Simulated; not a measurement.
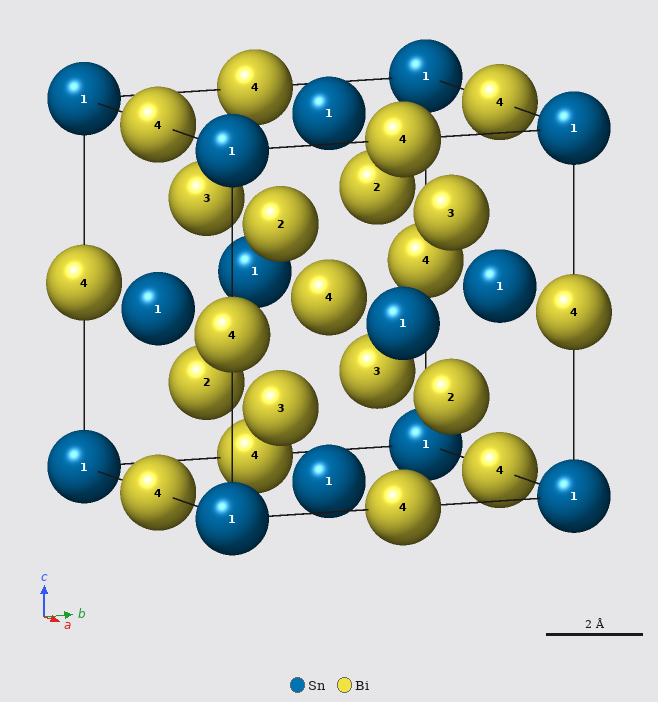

The input geometry (spheres-only view of the cell 4 times as large as that of the calculation, set on its symmetry axes, seen slightly off an axis; atoms are numbered from 1 in the order of the input).

**Single-point calculation of SnBi₃**

System: SnBi₃ (Fm-3m, 4 atoms in the cell).
Method: DFT, r2SCAN, plane waves, PAW, no spin polarisation.

The structure derives from a Materials Project entry. Figures and captions count atoms from 1; the log counts them from 0 in places.

**Input file**
```yaml
crystal:
  lattice:
    - [0.0, 3.886639962, 3.886639962]
    - [3.886639962, 0.0, 3.886639962]
    - [3.886639962, 3.886639962, 0.0]
  atoms:
    - { symbol: Sn, position: [0.0, 0.0, 0.0] }
    - { symbol: Bi, position: [0.25, 0.25, 0.25] }
    - { symbol: Bi, position: [0.75, 0.75, 0.75] }
    - { symbol: Bi, position: [0.5, 0.5, 0.5] }
basis:
  ecutwfc: 500
kpoints:
  mp_grid: { grid: [3, 3, 3] }
hamiltonian:
  xc: r2scan
scf:
  occupations: { method: tetrahedron_uncorrected }
  algorithm: density_mixing
output:
  forces: true
  eigenvalues: true
  stress: true
```

Run on 1 thread of AMD EPYC (Zen 5), 32 GiB of memory available, shared host.

Run as:
```bash
dft run input.yaml --threads 1 --pin off --max-ram 2560MiB --backend cpu --events-out ev --progress --plain --runs-dir out
```

**What the program printed**
```
band count auto-derived: 38 (N_el = 59.0; filled up to band 30; 36 by the electrons, moments and atoms)
Engine: dft, x86_64-unknown-linux-gnu
Pseudopotentials: kind: paw
Pseudopotential: Sn, paw, valence charge 14, recommended cutoff 500 eV (meta_gga), Sn.paw
Pseudopotential: Bi, paw, valence charge 15, recommended cutoff 500 eV (meta_gga), Bi.paw
Functional definition: r2SCAN
  parameter k0 = 0.174
  parameter k1 = 0.065
  parameter a1 = 4.9479
  exchange = r2scan_x(k0 = k0, k1 = k1, a1 = a1)
  correlation = r2scan_c
Crystal: 4 atoms, lattice volume = 117.423 Å³
Basis set: ecut = 500 eV, 2975 PW (Γ), exchange–correlation on 180×180×180 points (64 copies of the dense FFT grid, shifted against one another)
Bands: 38, of which v1, the nominal top of the filled ones, is band 30 counted from 1 (29 counted from 0)
Symmetry: 48 space group operations
Space group: Fm-3m (ITA 225), of the structure as read, at distance tolerance 4.9e-5 Å
k-points: 4 of 27
Non-local potential: Sn, projectors of the file, l = 0: 2, l = 1: 2, l = 2: 2, l = 3: 2
Non-local potential: Bi, projectors of the file, l = 0: 2, l = 1: 2, l = 2: 2, l = 3: 2
PAW form: soft (Blöchl's): semilocal exchange-correlation on the pseudo side does not see the compensation charge
PAW frozen core: Sn, regenerated for the run's functional (the file was generated under x = pbe(κ = 0.804, μ = 0.2195149727645171), c = pbe(β = 0.06672455060314922))
PAW frozen core: Bi, regenerated for the run's functional (the file was generated under x = pbe(κ = 0.804, μ = 0.2195149727645171), c = pbe(β = 0.06672455060314922))
PAW one-centre angular grid: Sn, 590 points (default); XC on 249 of its mesh's 2787 points in the sphere
PAW one-centre angular grid: Bi, 590 points (default); XC on 160 Gauss nodes
Initial density: superposition of atomic densities (neutral atoms: chi_scale 0, normalization atom), corrected by the library's trained network
Initial wavefunctions: pseudopotential atomic-orbital guess
Functional: x = r2scan, c = r2scan; τ floored in thin density (d = 2e-4 eV/Å³)
SCF iter   1: F=—  HF=-43270.258368 eV  |F-HF|=—  |Δ(HF+E_count)|=         —  Δρ=4.56e-3  dr2=3.83e-2  dr2_τ=6.53e-4  ethr=1.77e-3  ⟨swp⟩=10.5  Hψ=781  notcnv=0
preconditioner: auto → Kerker (q_TF=auto, 2.433 Å⁻¹)  [metal: no gap  n_scr=26 (ndim 8)  ℏωp=26.3 eV  f_vac=0.000]
SCF iter   2: F=—  HF=-43270.294724 eV  |F-HF|=—  |Δ(HF+E_count)|=   3.64e-2  Δρ=2.78e-3  dr2=1.66e-2  dr2_τ=1.48e-4  ethr=6.49e-5  ⟨swp⟩=3.0  Hψ=261  notcnv=0  defer=4
SCF iter   3: F=—  HF=-43270.296916 eV  |F-HF|=—  |Δ(HF+E_count)|=   2.19e-3  Δρ=6.08e-4  dr2=9.26e-4  dr2_τ=1.97e-5  ethr=2.82e-5  ⟨swp⟩=3.0  Hψ=228  notcnv=0  defer=4
SCF iter   4: F=—  HF=-43270.297229 eV  |F-HF|=—  |Δ(HF+E_count)|=   3.13e-4  Δρ=1.76e-4  dr2=2.83e-5  dr2_τ=7.34e-7  ethr=1.57e-6  ⟨swp⟩=3.0  Hψ=231  notcnv=0  defer=4
SCF iter   5: F=—  HF=-43270.297267 eV  |F-HF|=—  |Δ(HF+E_count)|=   3.72e-5  Δρ=3.70e-5  dr2=1.88e-6  dr2_τ=1.67e-8  ethr=4.80e-8  ⟨swp⟩=3.2  Hψ=236  notcnv=0  defer=4
SCF iter   6: F=—  HF=-43270.297270 eV  |F-HF|=—  |Δ(HF+E_count)|=   2.91e-6  Δρ=9.77e-6  dr2=1.42e-7  dr2_τ=1.49e-9  ethr=3.19e-9  ⟨swp⟩=4.0  Hψ=320  notcnv=0  defer=4
SCF iter   7: F=-43270.297270 eV  HF=-43270.297270 eV  |F-HF|=3.06e-9  |Δ(HF+E_count)|=   1.53e-7  Δρ=2.14e-6  dr2=5.93e-9  dr2_τ=1.38e-10  ethr=1.69e-10  ⟨swp⟩=8.0  Hψ=667  notcnv=0
SCF 1 converged in 7 iterations: F = -43270.297270 eV  dr2 = 5.93e-9
  greatest PAW one-centre occupation: 0.991 electrons in one spin orbital (limit 2), on the Sn atom at site 0 (counted from 0), in its partial waves of l = 2
```

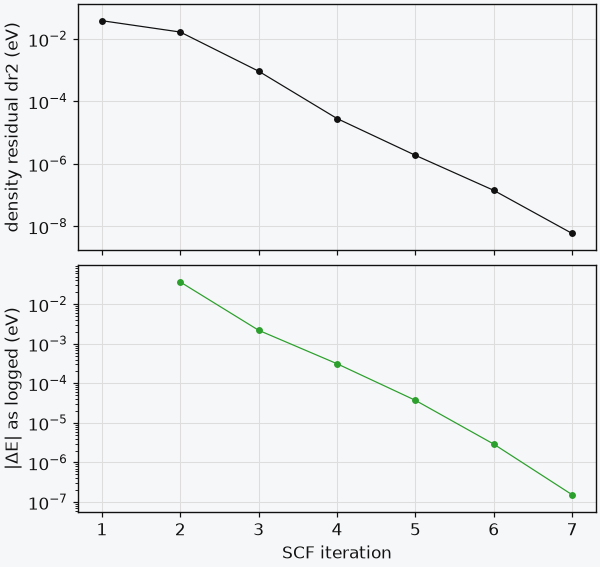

Convergence of the self-consistent field: density residual dr2 and size of the energy change against the SCF iteration. The residual falls at every step.

```
SCF converged after 7 iterations
Free energy (F): -43270.297270 eV
Harris-Foulkes:  -43270.297270 eV  (|F-HF|=3.06e-9)
Internal energy: -43270.288493 eV  (E = F + TS)
E sigma→0 (E₀):  -43270.297270 eV
Entropy (-TS):   -0.008777 eV (-2.194 meV/atom)
Fermi energy:    12.062066 eV
--- Per-component energies (eV) ---
  E_band       = -342.246889
  E_kinetic    = 1090.970332
  E_local      = -4948.891326  (includes V_loc(G=0)·N_el)
  E_nonlocal   = 1650.460281
  E_hartree    = 1824.374453
  E_xc         = -797.729647
  E_vxc        = -574.757726  (∫ρ·V_xc dr)
  E_paw        = -36223.470382  (= ΣΔE_a)
  E_vpaw       = -1248.080273  (= ΣTr[D̂ρ^β])
  E_aug_tail   = -0.000804  (compensation charges beyond the density's cutoff)
  E_vtau       = 39.305445  (kinetic-family band-sum trace: ∫τ·v_τ [+ j·A + Jᵃ·Aᵃ] dr)
  E_ewald      = -5869.363362
  E_core_change = 3.361961  (= ΣΔE_core)
  E_smearing   = -0.008777  (= −TS)
  E_closure    = 0.000000  (closes the sum)
  Σ components = -43270.297270   (vs F -43270.297270, Δ=0.00e0)
--- Forces (eV/Å), atoms counted from 1 ---
  atom   1  Sn    -0.00000000     0.00000000     0.00000000
  atom   2  Bi    -0.00000000    -0.00000000     0.00000000
  atom   3  Bi     0.00000000     0.00000000    -0.00000000
  atom   4  Bi     0.00000000    -0.00000000    -0.00000000
  max |Σ_I F_I| component: 5.78e-19 eV/Å
--- Stress (GPa, compression-positive) ---
        2.394589      -0.000000       0.000000
       -0.000000       2.394589      -0.000000
       -0.000000       0.000000       2.394589
  P = ⅓ Tr σ = 2.3946 GPa (23.946 kbar)
--- Band table (eV) ---
  k-point 0: bands = ["-11.9404", "-11.9404", "-11.9404", "-11.9250", "-11.9250", "-11.7556", "-11.7556", "-11.7556", "-11.7411", "-11.7411", "-11.6870", "-11.6870", "-11.6870", "-11.6842", "-11.6842", "-10.5340", "-10.5340", "-10.5340", "-10.5279", "-10.5279", "-2.0834", "1.7758", "2.7023", "6.4369", "9.4099", "9.4099", "9.4099", "9.6047", "9.6047", "9.6047", "10.3910", "10.3910", "10.3910", "15.9309", "15.9309", "18.2020", "18.2020", "18.2020"]
  k-point 1: bands = ["-11.9520", "-11.9520", "-11.9372", "-11.9099", "-11.9099", "-11.7458", "-11.7458", "-11.7354", "-11.7354", "-11.7300", "-11.7174", "-11.7069", "-11.7069", "-11.6811", "-11.6811", "-10.5369", "-10.5328", "-10.5328", "-10.5291", "-10.5291", "-1.2972", "0.9014", "2.0733", "5.1203", "8.4701", "8.4701", "9.0757", "9.2422", "9.2422", "12.3680", "12.3680", "13.4151", "13.4198", "14.9856", "16.2108", "16.2108", "18.4825", "18.4825"]
  k-point 2: bands = ["-11.9588", "-11.9588", "-11.9246", "-11.9121", "-11.9040", "-11.7590", "-11.7535", "-11.7379", "-11.7379", "-11.7249", "-11.7206", "-11.7033", "-11.6850", "-11.6832", "-11.6832", "-10.5390", "-10.5305", "-10.5305", "-10.5304", "-10.5296", "-1.0286", "1.2554", "1.4454", "4.5902", "6.9121", "6.9121", "10.5001", "11.5169", "11.5169", "12.1883", "12.8193", "13.9906", "14.3103", "14.3103", "15.2781", "15.2781", "16.8463", "19.6599"]
  k-point 3: bands = ["-11.9591", "-11.9479", "-11.9407", "-11.9054", "-11.9006", "-11.7501", "-11.7465", "-11.7405", "-11.7384", "-11.7340", "-11.7083", "-11.7081", "-11.7050", "-11.6826", "-11.6789", "-10.5363", "-10.5332", "-10.5306", "-10.5304", "-10.5300", "-0.1767", "0.4449", "1.0443", "4.0199", "7.1767", "9.2504", "9.3360", "9.7264", "11.5580", "11.9810", "12.6021", "14.2271", "14.7444", "15.8654", "16.0772", "16.6853", "19.4529", "20.3539"]
```

**Key numbers**

| quantity | value |
| --- | --- |
| outcome | converged |
| space group (tolerance 0.01 Å) | Fm-3m (225) |
| electrons treated | 59 |
| free energy | −43270.2973 eV |
| Fermi energy | 12.062 eV |
| gap on the k-point mesh | none (metallic) |
| pressure | 2.39 GPa |
| largest force (length of the vector) | under 0.001 eV/Å |
| wall time | 2 s |
| peak memory | 0.79 GiB |

Settings chosen away from the usual ones: scf.algorithm set to density_mixing; scf.occupations.width removed; scf.occupations.method set to tetrahedron_uncorrected (from gaussian); kpoints.mp_grid.grid set to [3, 3, 3] (from [10, 10, 10]). These settings are looser than, or depart from, a standard set-up, so the numbers are not reference values for this system. Spin–orbit coupling is left out, which matters for Bi.
